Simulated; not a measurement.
# How the 3p states of Al change at the (111) surface

A free-standing slab of Al with (111) faces, 6 atomic layers thick. A PBEsol calculation by the program (a plane-wave cutoff of 420 eV and 18 × 18 × 1 k-points). Curves are smoothed (Gaussian, σ = 0.15 eV).

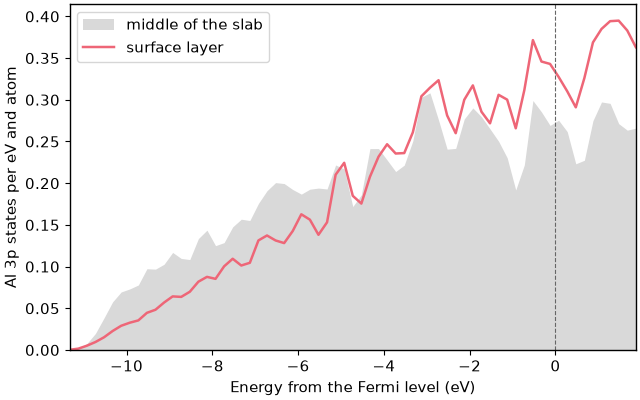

In the range drawn the filled Al 3p states of a surface atom lie at −3.60 eV on average, those of an atom in the middle of the slab at −4.30 eV. At the Fermi level the surface atom has 0.33 Al 3p states per eV, the inner one 0.27.

So thin a slab has no true bulk in its middle.

Run time: 4.5 s on 4 threads of Arm Neoverse V2, shared host (SCF, states at listed k-points, fields at the nuclei and DOS, PBEsol, Al, 6 atoms, k-mesh 18×18×1, cutoff 420 eV).
